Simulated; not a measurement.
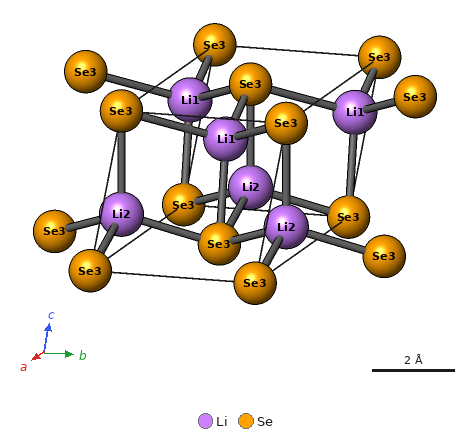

The input geometry (ball-and-stick view of the cell 2 times as large as that of the calculation, set on its symmetry axes, seen slightly off an axis; bonded neighbours outside the cell are drawn too; atoms are numbered from 1 in the order of the input). An atom can appear more than once, as a periodic image.

**Single-point calculation of Li₂Se**

System: Li₂Se (Cm, 3 atoms in the cell).
Method: DFT PBE, scalar-relativistic, plane waves, PAW, no spin polarisation.

The structure derives from an entry of the Crystallography Open Database. It belongs to a series of runs on one base structure; here: atom 1 (Li) moved by (-0.225, -0.450) A along [1 1 0] and z. Figures and captions count atoms from 1; the log counts them from 0 in places.

Input file:
```yaml
crystal:
  lattice:
    - [0.0, 3.0025, 3.0025]
    - [3.0025, 0.0, 3.0025]
    - [3.0025, 3.0025, 0.0]
  atoms:
    - { symbol: Li, position: [0.175062448, 0.175062448, 0.2719487008] }
    - { symbol: Li, position: [0.75, 0.75, 0.75] }
    - { symbol: Se, position: [0.0, 0.0, 0.0] }
basis:
  ecutwfc: 420
kpoints:
  mp_grid: { grid: [8, 8, 8] }
hamiltonian:
  xc: pbe
scf:
  occupations: { method: gaussian, width: 0.05 }
output:
  forces: true
  stress: true
  eigenvalues: true
```

Command:
```bash
dft run input.yaml --threads 1 --pin off --max-ram 2560MiB --backend cpu --events-out ev --progress --plain --runs-dir out
```

The program's output:
```
Engine: dft, aarch64-unknown-linux-gnu
Pseudopotentials: kind: paw
Pseudopotential: Li, paw, valence charge 3, recommended cutoff 420 eV (normal), Li.paw
Pseudopotential: Se, paw, valence charge 16, recommended cutoff 420 eV (normal), Se.paw
Functional definition: PBE
  parameter kappa = 0.804
  parameter beta = 0.06672455060314922
  exchange = pbe_x(kappa = kappa, mu = beta*pi^2/3)
  correlation = pbe_c(beta = beta)
Crystal: 3 atoms, lattice volume = 54.135 Å³
Basis set: ecut = 420 eV, 1067 PW (Γ), exchange–correlation on 60×60×60 points (8 copies of the dense FFT grid, shifted against one another)
Bands: 15, of which v1, the nominal top of the filled ones, is band 11 counted from 1 (10 counted from 0)
Symmetry: 2 space group operations
Space group: Cm (ITA 8), of the structure as read, at distance tolerance 3.8e-5 Å
k-points: 150 of 512 (time reversal used)
Non-local potential: Li, projectors of the file, l = 0: 3, l = 1: 2, l = 2: 1
Non-local potential: Se, projectors of the file, l = 0: 2, l = 1: 2, l = 2: 3, l = 3: 1
PAW form: soft (Blöchl's): semilocal exchange-correlation on the pseudo side does not see the compensation charge
PAW one-centre angular grid: Li, 110 points (default); XC on 64 Gauss nodes
PAW one-centre angular grid: Se, 590 points (default); XC on 64 Gauss nodes
Initial density: superposition of atomic densities (neutral atoms: chi_scale 0, normalization atom), corrected by the library's trained network
Initial wavefunctions: pseudopotential atomic-orbital guess
Functional: x = pbe(κ = 0.804, μ = 0.2195149727645171), c = pbe(β = 0.06672455060314922)
SCF iter   1: F=—  HF=-5881.883146 eV  |F-HF|=—  |Δ(HF+E_count)|=         —  Δρ=5.60e-4  dr2=1.46e-4  ethr=1.77e-3  ⟨swp⟩=5.8  Hψ=10582  notcnv=0
preconditioner: auto → none  [insulator: Δε(μ)=2.713 eV  Ē_g=10.351 eV  σ=0.050 eV  W_gap=1.00  n_scr=14 (ndim 8)  ℏωp=14.3 eV  f_vac=0.047  D(μ)=0.00/eV (n_scr^D=0)  ε∞_Penn≈2.9]
SCF iter   2: F=—  HF=-5881.883198 eV  |F-HF|=—  |Δ(HF+E_count)|=   5.20e-5  Δρ=4.32e-4  dr2=1.74e-4  ethr=6.63e-7  ⟨swp⟩=2.0  Hψ=5100  notcnv=0
SCF iter   3: F=—  HF=-5881.883165 eV  |F-HF|=—  |Δ(HF+E_count)|=   3.32e-5  Δρ=1.99e-4  dr2=3.22e-5  ethr=6.63e-7  ⟨swp⟩=2.6  Hψ=3479  notcnv=0
SCF iter   4: F=—  HF=-5881.883180 eV  |F-HF|=—  |Δ(HF+E_count)|=   1.52e-5  Δρ=1.03e-4  dr2=8.44e-6  ethr=1.47e-7  ⟨swp⟩=2.0  Hψ=3900  notcnv=0
SCF iter   5: F=—  HF=-5881.883177 eV  |F-HF|=—  |Δ(HF+E_count)|=   2.73e-6  Δρ=5.43e-5  dr2=2.29e-6  ethr=3.84e-8  ⟨swp⟩=1.8  Hψ=2640  notcnv=0
SCF iter   6: F=—  HF=-5881.883177 eV  |F-HF|=—  |Δ(HF+E_count)|=   8.83e-7  Δρ=2.23e-5  dr2=3.87e-7  ethr=1.04e-8  ⟨swp⟩=2.2  Hψ=3049  notcnv=0
SCF iter   7: F=-5881.883176 eV  HF=-5881.883176 eV  |F-HF|=2.54e-8  |Δ(HF+E_count)|=   1.60e-7  Δρ=5.68e-6  dr2=2.59e-8  ethr=4.55e-10  ⟨swp⟩=2.8  Hψ=8163  notcnv=0
SCF 1 converged in 7 iterations: F = -5881.883176 eV  dr2 = 2.59e-8
  greatest PAW one-centre occupation: 1.000 electrons in one spin orbital (limit 2), on the Se atom at site 2 (counted from 0), in its partial waves of l = 2
SCF converged after 7 iterations
Free energy (F): -5881.883176 eV
Harris-Foulkes:  -5881.883176 eV  (|F-HF|=2.54e-8)
Internal energy: -5881.883176 eV  (E = F + TS)
E sigma→0 (E₀):  -5881.883176 eV
Fermi energy:    4.935562 eV
--- Per-component energies (eV) ---
  E_band       = -590.516911
  E_kinetic    = 165.226553
  E_local      = -3039.530102  (includes V_loc(G=0)·N_el)
  E_nonlocal   = -662.906449
  E_hartree    = 1440.086981
  E_xc         = -127.430728
  E_vxc        = -128.170108  (∫ρ·V_xc dr)
  E_paw        = -1952.821902  (= ΣΔE_a)
  E_vpaw       = 194.696772  (= ΣTr[D̂ρ^β])
  E_aug_tail   = -0.000475  (compensation charges beyond the density's cutoff)
  E_ewald      = -1704.507054
  E_smearing   = -0.000000  (= −TS)
  E_closure    = -0.000000  (closes the sum)
  Σ components = -5881.883176   (vs F -5881.883176, Δ=0.00e0)
--- Forces (eV/Å), atoms counted from 1 ---
  atom   1  Li     0.98303986     0.98303986     1.31387707
  atom   2  Li    -0.07808340    -0.07808340    -0.35126117
  atom   3  Se    -0.90491795    -0.90491795    -0.96253411
  max |Σ_I F_I| component: 8.18e-5 eV/Å
--- Stress (GPa, compression-positive) ---
        2.503961       2.793859       1.933443
        2.793859       2.503961       1.933443
        1.933443       1.933443       2.626244
  P = ⅓ Tr σ = 2.5447 GPa (25.447 kbar)
--- Band table (eV; the first three rows and the last of 150) ---
  k-point 0: bands = ["-42.1846", "-42.1771", "-42.1714", "-42.1706", "-42.1692", "-41.3517", "-41.3050", "-8.0112", "2.8417", "3.4909", "3.5777", "6.7085", "8.9350", "9.3061", "9.3666"]
  k-point 1: bands = ["-42.1846", "-42.1772", "-42.1714", "-42.1706", "-42.1692", "-41.3506", "-41.3059", "-7.9671", "2.4819", "3.1687", "3.5029", "7.1984", "8.9940", "9.4415", "9.9062"]
  k-point 2: bands = ["-42.1846", "-42.1773", "-42.1714", "-42.1706", "-42.1692", "-41.3478", "-41.3082", "-7.8554", "1.5547", "2.8813", "3.3411", "7.8196", "9.4301", "9.6145", "10.6165"]
  k-point 149: bands = ["-42.1854", "-42.1769", "-42.1714", "-42.1705", "-42.1692", "-41.3485", "-41.3065", "-7.7132", "0.4711", "2.8083", "3.0470", "8.4695", "9.4556", "10.0142", "11.3112"]
```

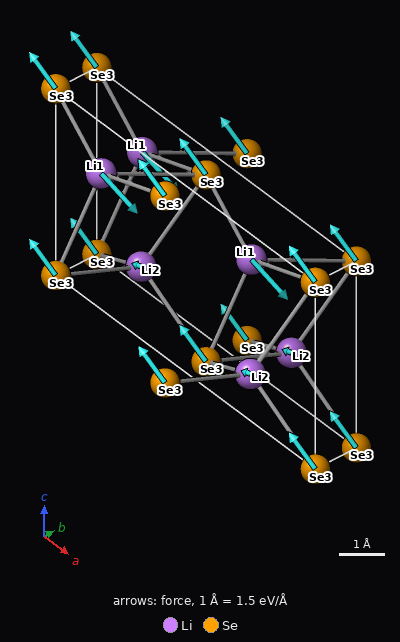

Forces on the atoms as teal arrows (ball-and-stick view of the cell 2 times as large as that of the calculation, set on its symmetry axes, seen slightly off an axis; bonded neighbours outside the cell are drawn too; atoms are numbered from 1 in the order of the input). The largest act on Li1 (1.91 eV/Å); Se3 (1.60 eV/Å). The geometry is not a stationary point of this energy.

Summary:

- outcome: converged
- space group (tolerance 0.01 Å): Cm (8)
- electrons treated: 22
- free energy: −5881.8832 eV
- Fermi energy: 4.936 eV
- gap on the k-point mesh: 2.72 eV
- pressure: 2.54 GPa
- largest force (length of the vector): 1.913 eV/Å
- hardware: 1 thread of Arm Neoverse V1, 24 GiB of memory available, shared host
- wall time: 11 s
- peak memory: 0.41 GiB
